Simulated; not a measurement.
# La₈Al₈Zn₇: single-point calculation

- system: La₈Al₈Zn₇ (defect cell, 23 atoms in the cell)
- method: DFT, PBEsol, plane waves, PAW, Ueff = 8 eV on La f, no spin polarisation

The structure derives from a Materials Project entry.

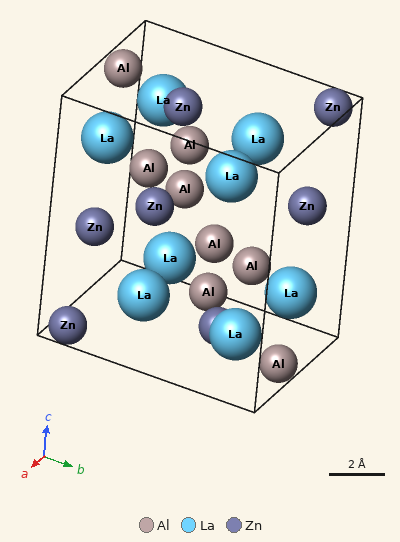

*The input geometry (spheres-only view of the cell of the calculation, seen slightly off an axis). An atom can appear more than once, as a periodic image.*

### Input file
```yaml
crystal:
  lattice:
    - [-5.2537081594, 4.6054169586, 5.4555337747]
    - [5.2537081594, 4.6054169586, -5.4555337747]
    - [-5.336089904, -4.6054169586, -5.4611078159]
  atoms:
    - { symbol: Al, position: [0.8857431314, 0.5519879812, 0.9359009412] }
    - { symbol: Al, position: [0.3874389121, 0.0533533992, 0.9385714979] }
    - { symbol: Al, position: [0.135957249, 0.2964527652, 0.4344469232] }
    - { symbol: Al, position: [0.6394963657, 0.8000458881, 0.4345647308] }
    - { symbol: Al, position: [0.1055454432, 0.4373395399, 0.0412832012] }
    - { symbol: Al, position: [0.616017775, 0.9548881801, 0.0694467094] }
    - { symbol: Al, position: [0.3683379848, 0.2054844093, 0.5651304619] }
    - { symbol: Al, position: [0.861499934, 0.6984292101, 0.5645544736] }
    - { symbol: La, position: [0.5953157959, 0.6546783785, 0.7476883389] }
    - { symbol: La, position: [0.0988388345, 0.1487909808, 0.7460524538] }
    - { symbol: La, position: [0.8737813939, 0.4113129636, 0.2604317476] }
    - { symbol: La, position: [0.3505523104, 0.8881544418, 0.2607101462] }
    - { symbol: La, position: [0.3991594394, 0.3497215168, 0.2469031752] }
    - { symbol: La, position: [0.9016932423, 0.8467851099, 0.2470781755] }
    - { symbol: La, position: [0.6465073883, 0.1017855033, 0.7469211764] }
    - { symbol: La, position: [0.1470832409, 0.6024256978, 0.7468567969] }
    - { symbol: Zn, position: [0.7982147954, 0.1372474003, 0.4342256811] }
    - { symbol: Zn, position: [0.5513843425, 0.3921009288, 0.9402048324] }
    - { symbol: Zn, position: [0.0504115238, 0.890995141, 0.9407526224] }
    - { symbol: Zn, position: [0.7006938865, 0.3619016146, 0.5604059614] }
    - { symbol: Zn, position: [0.2009495695, 0.8715235296, 0.5704535071] }
    - { symbol: Zn, position: [0.9520301611, 0.1147164724, 0.0635650013] }
    - { symbol: Zn, position: [0.4501495511, 0.6129034517, 0.0630202123] }
basis:
  ecutwfc: 420
  xc_grid: 2
kpoints:
  mp_grid: { grid: [3, 3, 3], shift: [0.0, 0.0, 0.0] }
hamiltonian:
  xc: pbesol
  hubbard: { sites: [{ species: La, l: f, u_eff: 8.0 }], double_counting: amf }
scf:
  occupations: { method: gaussian, width: 0.05 }
  convergence: { dr2_threshold: 0.0001 }
output:
  forces: true
  eigenvalues: true
```

Launched with:
```bash
dft run input.yaml --threads 8 --pin off --max-ram 14336MiB --backend cpu --events-out ev --progress --plain --runs-dir out
```

### Log
```
Warning: scf.convergence.dr2_threshold = 1e-4 eV is looser than this run's default, which is 1e-7 eV or tighter. The error in the forces grows as the threshold's square root, so leave the key out unless less accurate forces are enough
Al: projections on atomic orbitals take those of the free atom [Ne] 3s2 3p1, of charge +0.00 (hamiltonian.pseudopotentials.projection_atoms); the dataset's partial waves leave at most 3.3e-8 of an orbital's norm unspanned inside its sphere
La: projections on atomic orbitals take those of the free atom [Kr 4d10] 4f0 5s2 5p6 5d1 6s2, of charge +0.00 (hamiltonian.pseudopotentials.projection_atoms); the dataset's partial waves leave at most 1.9e-5 of an orbital's norm unspanned inside its sphere
Zn: projections on atomic orbitals take those of the free atom [Ar] 3d10 4s2, of charge +0.00 (hamiltonian.pseudopotentials.projection_atoms); the dataset's partial waves leave at most 6.8e-7 of an orbital's norm unspanned inside its sphere
Engine: dft, aarch64-unknown-linux-gnu
Pseudopotentials: kind: paw
Pseudopotential: Al, paw, valence charge 3, recommended cutoff 420 eV (normal), Al.paw
Pseudopotential: La, paw, valence charge 11, recommended cutoff 420 eV (normal), La.paw
Pseudopotential: Zn, paw, valence charge 12, recommended cutoff 420 eV (normal), Zn.paw
Functional definition: PBEsol
  exchange = pbesol_x
  correlation = pbesol_c
Crystal: 23 atoms, lattice volume = 532.407 Å³
Basis set: ecut = 420 eV, 10395 PW (Γ), exchange–correlation on 120×120×120 points (8 copies of the dense FFT grid, shifted against one another)
Bands: 121, of which v1, the nominal top of the filled ones, is band 98 counted from 1 (97 counted from 0)
Symmetry: 1 space group operations
Space group: P1 (ITA 1), of the structure as read, at distance tolerance 8.1e-5 Å
k-points: 14 of 27 (time reversal used)
Non-local potential: Al, projectors of the file, l = 0: 2, l = 1: 2, l = 2: 1
Non-local potential: La, projectors of the file, l = 0: 3, l = 1: 2, l = 2: 2, l = 3: 3
Non-local potential: Zn, projectors of the file, l = 0: 2, l = 1: 2, l = 2: 3, l = 3: 1
PAW form: soft (Blöchl's): semilocal exchange-correlation on the pseudo side does not see the compensation charge
PAW frozen core: Al, regenerated for the run's functional, and the local potential with it (the file was generated under x = pbe(κ = 0.804, μ = 0.2195149727645171), c = pbe(β = 0.06672455060314922))
PAW frozen core: La, regenerated for the run's functional, and the local potential with it (the file was generated under x = pbe(κ = 0.804, μ = 0.2195149727645171), c = pbe(β = 0.06672455060314922))
PAW frozen core: Zn, regenerated for the run's functional, and the local potential with it (the file was generated under x = pbe(κ = 0.804, μ = 0.2195149727645171), c = pbe(β = 0.06672455060314922))
PAW one-centre angular grid: Al, 110 points (default); XC on 64 Gauss nodes
PAW one-centre angular grid: La, 590 points (default); XC on 64 Gauss nodes
PAW one-centre angular grid: Zn, 590 points (default); XC on 64 Gauss nodes
Initial density: superposition of atomic densities (chi_scale 0.1, normalization cell, long waves of neutral atoms under a Hubbard term (reshape's long-wave potential 0.02 eV rms, cloud 3.29 Å wide))
Initial wavefunctions: pseudopotential atomic-orbital guess
Functional: x = pbesol(κ = 0.804, μ = 0.12345679012345678), c = pbesol(β = 0.046)
SCF iter   1: F=—  HF=-76474.038506 eV  |F-HF|=—  |Δ(HF+E_count)|=         —  Δρ=1.06e-1  dr2=6.41e1  ethr=3.10e-3  ⟨swp⟩=8.3  Hψ=8313  notcnv=0
preconditioner: auto → Kerker (q_TF=auto, 2.310 Å⁻¹)  [metal: Δε(μ)=0.036 eV  Ē_g=7.639 eV  σ=0.050 eV  W_gap=0.39  n_scr=112 (ndim 8)  ℏωp=21.6 eV  f_vac=0.000  D(μ)=11.03/eV (n_scr^D=70)]
SCF iter   2: F=—  HF=-76466.949764 eV  |F-HF|=—  |Δ(HF+E_count)|=    7.09e0  Δρ=5.04e-2  dr2=5.92e0  ethr=3.10e-3  ⟨swp⟩=4.0  Hψ=4113  notcnv=0  defer=214
SCF iter   3: F=—  HF=-76462.081009 eV  |F-HF|=—  |Δ(HF+E_count)|=    4.87e0  Δρ=1.51e-2  dr2=2.74e0  ethr=3.02e-3  ⟨swp⟩=2.6  Hψ=3004  notcnv=0  defer=214
SCF iter   4: F=—  HF=-76461.358996 eV  |F-HF|=—  |Δ(HF+E_count)|=   7.22e-1  Δρ=5.97e-3  dr2=4.00e-1  ethr=1.40e-3  ⟨swp⟩=2.1  Hψ=2971  notcnv=0  defer=215
SCF iter   5: F=—  HF=-76461.322292 eV  |F-HF|=—  |Δ(HF+E_count)|=   3.67e-2  Δρ=3.65e-3  dr2=4.78e-2  ethr=2.04e-4  ⟨swp⟩=3.0  Hψ=2603  notcnv=0  defer=215
SCF iter   6: F=—  HF=-76461.315186 eV  |F-HF|=—  |Δ(HF+E_count)|=   7.11e-3  Δρ=1.95e-3  dr2=1.54e-2  ethr=2.44e-5  ⟨swp⟩=2.4  Hψ=2512  notcnv=0  defer=214
SCF iter   7: F=—  HF=-76461.310203 eV  |F-HF|=—  |Δ(HF+E_count)|=   4.98e-3  Δρ=5.20e-4  dr2=1.85e-3  ethr=7.83e-6  ⟨swp⟩=2.0  Hψ=2095  notcnv=0  defer=214
SCF iter   8: F=—  HF=-76461.309916 eV  |F-HF|=—  |Δ(HF+E_count)|=   2.88e-4  Δρ=3.83e-4  dr2=5.61e-4  ethr=9.46e-7  ⟨swp⟩=2.0  Hψ=2407  notcnv=0  defer=214
SCF iter   9: F=—  HF=-76461.309805 eV  |F-HF|=—  |Δ(HF+E_count)|=   1.11e-4  Δρ=1.84e-4  dr2=1.32e-4  ethr=2.86e-7  ⟨swp⟩=2.1  Hψ=2150  notcnv=0  defer=214
SCF iter  10: F=-76461.309751 eV  HF=-76461.309776 eV  |F-HF|=2.52e-5  |Δ(HF+E_count)|=   2.89e-5  Δρ=6.55e-5  dr2=1.38e-5  ethr=5.10e-8  ⟨swp⟩=17.7  Hψ=10073  notcnv=0
SCF 1 converged in 10 iterations: F = -76461.309751 eV  dr2 = 1.38e-5
  greatest PAW one-centre occupation: 0.980 electrons in one spin orbital (limit 2), on the Zn atom at site 19 (counted from 0), in its partial waves of l = 2
```

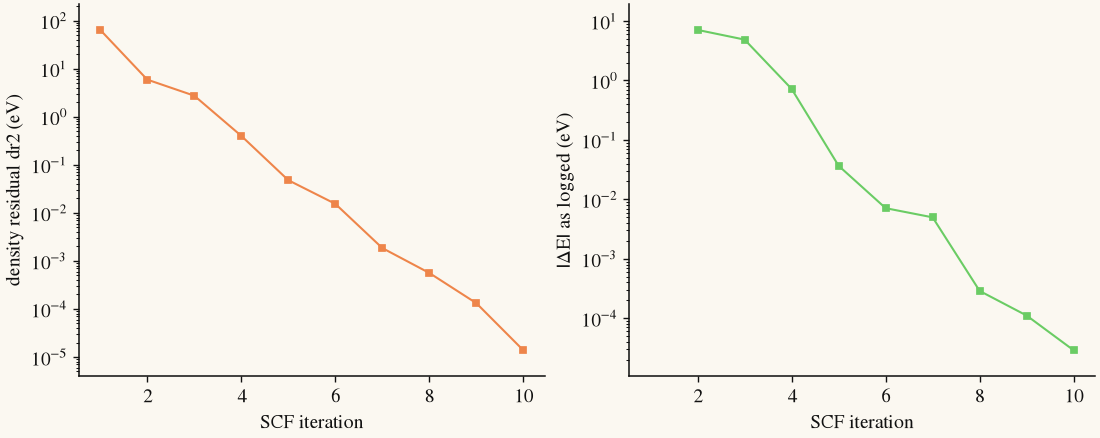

*Convergence of the self-consistent field: density residual dr2 and size of the energy change against the SCF iteration.*

The residual falls at every step.

```
SCF converged after 10 iterations
Free energy (F): -76461.309751 eV
Harris-Foulkes:  -76461.309776 eV  (|F-HF|=2.52e-5)
Internal energy: -76461.294863 eV  (E = F + TS)
E sigma→0 (E₀):  -76461.302307 eV
Entropy (-TS):   -0.014888 eV (-0.647 meV/atom)
Fermi energy:    9.865738 eV
--- Per-component energies (eV) ---
  E_band       = -28.291835
  E_kinetic    = 2640.081901
  E_local      = -16928.197911  (includes V_loc(G=0)·N_el)
  E_nonlocal   = 5126.918328
  E_hartree    = 7089.012066
  E_xc         = -2377.889404
  E_vxc        = -1785.974026  (∫ρ·V_xc dr)
  E_hubbard    = -0.005248  (on-site DFT+U / exact-exchange correction)
  E_vhub       = -0.010497  (the Hubbard potential's part of the band-sum identity)
  E_paw        = -58767.037576  (= ΣΔE_a)
  E_vpaw       = -3259.380307  (= ΣTr[D̂ρ^β])
  E_aug_tail   = -0.002559  (compensation charges beyond the density's cutoff)
  E_ewald      = -13251.265133
  E_core_change = 7.090672  (= ΣΔE_core)
  E_smearing   = -0.014888  (= −TS)
  E_closure    = 0.000000  (closes the sum)
  Σ components = -76461.309751   (vs F -76461.309751, Δ=0.00e0)
DFT+U double counting: amf (around mean field; hamiltonian.hubbard.double_counting)
--- Forces (eV/Å), atoms counted from 1 ---
  atom   1  Al     0.00300785     0.00205608    -0.01455186
  atom   2  Al    -0.00423341    -0.00783298     0.00720325
  atom   3  Al     0.00254771     0.00936388     0.00575800
  atom   4  Al     0.00564851    -0.00451375     0.00888988
  atom   5  Al    -0.01218243     0.00232703    -0.00173928
  atom   6  Al     0.00554727     0.00110978     0.00632980
  atom   7  Al     0.00007854    -0.00132632     0.00066566
  atom   8  Al    -0.00542638    -0.00087877    -0.01395082
  atom   9  La    -0.00248632    -0.00611887    -0.01570392
  atom  10  La    -0.00151258     0.00332529     0.01066767
  atom  11  La    -0.00958637     0.00349883     0.00288927
  atom  12  La    -0.00772951     0.00709960     0.00624800
  atom  13  La     0.00098366    -0.00777098    -0.00528981
  atom  14  La    -0.00015281     0.00422914    -0.00199944
  atom  15  La     0.00821370    -0.00989814    -0.00093259
  atom  16  La     0.00765377     0.00537033    -0.00205068
  atom  17  Zn     0.00118232     0.00774662     0.00530587
  atom  18  Zn    -0.00307765    -0.00048681     0.00238401
  atom  19  Zn     0.00285523    -0.00090151     0.01095024
  atom  20  Zn     0.01417473    -0.00829110     0.00821749
  atom  21  Zn    -0.00596896    -0.00019259     0.00458443
  atom  22  Zn     0.00343255     0.00064731    -0.00788862
  atom  23  Zn    -0.00305923     0.00143918    -0.01577594
  max |Σ_I F_I| component: 2.11e-4 eV/Å
--- Band table (eV; the first three rows and the last of 14) ---
  k-point 0: bands = ["-22.7432", "-22.7164", "-22.7020", "-22.6233", "-22.6199", "-22.6170", "-22.5488", "-22.5183", "-6.8235", "-6.8016", "-6.7440", "-6.7198", "-6.7053", "-6.6737", "-6.6433", "-6.6322", "-6.5072", "-6.4617", "-6.4085", "-6.3835", "-6.3560", "-6.3517", "-6.3235", "-6.3004", "-6.2909", "-6.2783", "-6.2497", "-6.2428", "-6.2250", "-6.1741", "-6.1394", "-6.0421", "2.1520", "2.6170", "2.6300", "2.6316", "2.6447", "2.6494", "2.6631", "2.6796", "2.6829", "2.7252", "2.7256", "2.7494", "2.7978", "2.7993", "2.8115", "2.8179", "2.8273", "2.8295", "2.8390", "2.8520", "2.8577", "2.8828", "2.8833", "2.8841", "2.9010", "2.9129", "2.9183", "2.9206", "2.9455", "2.9906", "3.0032", "3.0220", "3.0274", "3.0286", "3.0455", "3.0553", "4.1737", "4.3874", "4.4315", "4.5964", "4.6397", "4.7834", "5.0464", "5.4335", "5.7949", "5.9034", "5.9953", "6.6852", "7.1328", "7.6867", "8.1428", "8.2243", "8.4028", "8.4145", "8.5111", "8.6371", "8.9731", "8.9907", "9.0605", "9.1574", "9.1646", "9.2489", "9.2641", "9.5158", "9.7713", "10.2882", "10.2943", "10.3577", "10.4751", "10.5528", "10.5908", "10.6508", "10.6735", "10.8146", "10.8959", "11.0090", "11.0630", "11.1410", "11.1729", "11.2383", "11.3355", "11.3475", "11.3921", "11.5252", "11.5647", "11.6328", "11.6819", "11.6882", "11.7181"]
  k-point 1: bands = ["-22.7413", "-22.7144", "-22.7067", "-22.6271", "-22.6173", "-22.6149", "-22.5486", "-22.5187", "-6.8221", "-6.7670", "-6.7603", "-6.6993", "-6.6935", "-6.6499", "-6.6415", "-6.6161", "-6.6017", "-6.5050", "-6.4430", "-6.4050", "-6.3362", "-6.3278", "-6.3087", "-6.2971", "-6.2754", "-6.2731", "-6.2414", "-6.2305", "-6.1892", "-6.1746", "-6.1403", "-6.0828", "2.4422", "2.6203", "2.6281", "2.6307", "2.6402", "2.6441", "2.6531", "2.7063", "2.7082", "2.7279", "2.7363", "2.7523", "2.7770", "2.7840", "2.8123", "2.8180", "2.8334", "2.8419", "2.8424", "2.8549", "2.8607", "2.8750", "2.8835", "2.8842", "2.8921", "2.9072", "2.9243", "2.9408", "2.9410", "3.0002", "3.0065", "3.0206", "3.0294", "3.0375", "3.0435", "3.0560", "3.5141", "4.4320", "4.4486", "4.6463", "4.6874", "4.9325", "4.9863", "4.9934", "5.2281", "5.8564", "6.6012", "7.0622", "7.6463", "8.0362", "8.1965", "8.4032", "8.4097", "8.5486", "8.6190", "8.6748", "8.7963", "8.8415", "8.8864", "9.0428", "9.1747", "9.2941", "9.4666", "9.5792", "9.7823", "10.0060", "10.0577", "10.1706", "10.2143", "10.4636", "10.6037", "10.6313", "10.6679", "10.7460", "10.7508", "10.8642", "11.0320", "11.2591", "11.2933", "11.4027", "11.4257", "11.4635", "11.5104", "11.5147", "11.5426", "11.6519", "11.6549", "11.6755", "11.6984"]
  k-point 2: bands = ["-22.7415", "-22.7140", "-22.7061", "-22.6228", "-22.6211", "-22.6162", "-22.5484", "-22.5189", "-6.7971", "-6.7435", "-6.7236", "-6.7145", "-6.6671", "-6.6352", "-6.6124", "-6.6049", "-6.5843", "-6.5145", "-6.4938", "-6.4701", "-6.3379", "-6.3305", "-6.3055", "-6.2875", "-6.2830", "-6.2630", "-6.2581", "-6.2354", "-6.2134", "-6.1915", "-6.1601", "-6.0760", "2.4968", "2.5955", "2.6142", "2.6253", "2.6337", "2.6379", "2.6530", "2.7129", "2.7225", "2.7414", "2.7488", "2.7633", "2.7796", "2.7884", "2.8021", "2.8123", "2.8224", "2.8305", "2.8414", "2.8490", "2.8554", "2.8740", "2.8773", "2.8911", "2.8982", "2.9118", "2.9204", "2.9383", "2.9427", "2.9889", "3.0047", "3.0270", "3.0295", "3.0338", "3.0523", "3.0564", "3.6610", "4.0416", "4.3211", "4.5777", "4.6170", "4.9930", "5.2200", "5.6350", "5.9197", "6.1346", "6.4002", "6.8650", "7.2765", "7.5107", "7.9525", "8.1064", "8.3573", "8.3919", "8.4815", "8.5780", "8.7358", "8.8624", "8.9902", "9.0405", "9.1549", "9.2378", "9.3345", "9.4351", "9.6644", "9.7989", "10.0509", "10.1778", "10.2220", "10.3011", "10.3784", "10.6243", "10.6476", "10.8132", "10.8987", "10.9960", "11.1695", "11.2637", "11.2891", "11.3735", "11.4262", "11.4559", "11.4848", "11.5369", "11.5662", "11.5872", "11.6291", "11.6622", "11.6858"]
  k-point 13: bands = ["-22.7408", "-22.7141", "-22.7067", "-22.6243", "-22.6206", "-22.6150", "-22.5483", "-22.5193", "-6.7727", "-6.7274", "-6.7252", "-6.6768", "-6.6663", "-6.6525", "-6.6306", "-6.6166", "-6.5929", "-6.5268", "-6.4325", "-6.4091", "-6.3686", "-6.3492", "-6.3400", "-6.3136", "-6.3070", "-6.2873", "-6.2597", "-6.2335", "-6.2046", "-6.1960", "-6.1404", "-6.0844", "2.5876", "2.6097", "2.6136", "2.6225", "2.6344", "2.6352", "2.6492", "2.7119", "2.7143", "2.7399", "2.7504", "2.7587", "2.7772", "2.7800", "2.8057", "2.8069", "2.8284", "2.8413", "2.8455", "2.8584", "2.8765", "2.8782", "2.8905", "2.8929", "2.8948", "2.9084", "2.9387", "2.9433", "2.9520", "2.9979", "3.0041", "3.0196", "3.0410", "3.0488", "3.0540", "3.1224", "3.6503", "4.1487", "4.1916", "4.2405", "4.6722", "4.8221", "5.1877", "5.4466", "5.7941", "6.4555", "6.6251", "6.7891", "7.4284", "7.7330", "7.9523", "8.0519", "8.2783", "8.4264", "8.6173", "8.6670", "8.7185", "8.8376", "9.0234", "9.0998", "9.2638", "9.3213", "9.4227", "9.5127", "9.7693", "9.8303", "9.9843", "9.9999", "10.1326", "10.2844", "10.4331", "10.4503", "10.5227", "10.6073", "10.7520", "10.8324", "10.8950", "11.3034", "11.3563", "11.3786", "11.4321", "11.4428", "11.5058", "11.5246", "11.5519", "11.5912", "11.6221", "11.6892", "11.6939"]
Occupation matrices written to [file]
```

### Summary

```csv
quantity,value
outcome,converged
electrons treated,196
free energy,−76461.3098 eV
Fermi energy,9.866 eV
gap on the k-point mesh,none (metallic)
largest force (length of the vector),0.018 eV/Å
hardware,"8 threads of Arm Neoverse V2, 24 GiB of memory available, shared host"
wall time,24 s (CPU time 3 min)
peak memory,3.5 GiB
```

Settings chosen away from the usual ones: scf.convergence.dr2_threshold set to 0.0001; hamiltonian.hubbard set to {"sites": [{"species": "La", "l": "f", "u_eff": 8.0}], "double_counting": "amf"}. These settings are looser than, or depart from, a standard set-up, so the numbers are not reference values for this system. Warnings of the run: the SCF threshold is loose for the printed forces.
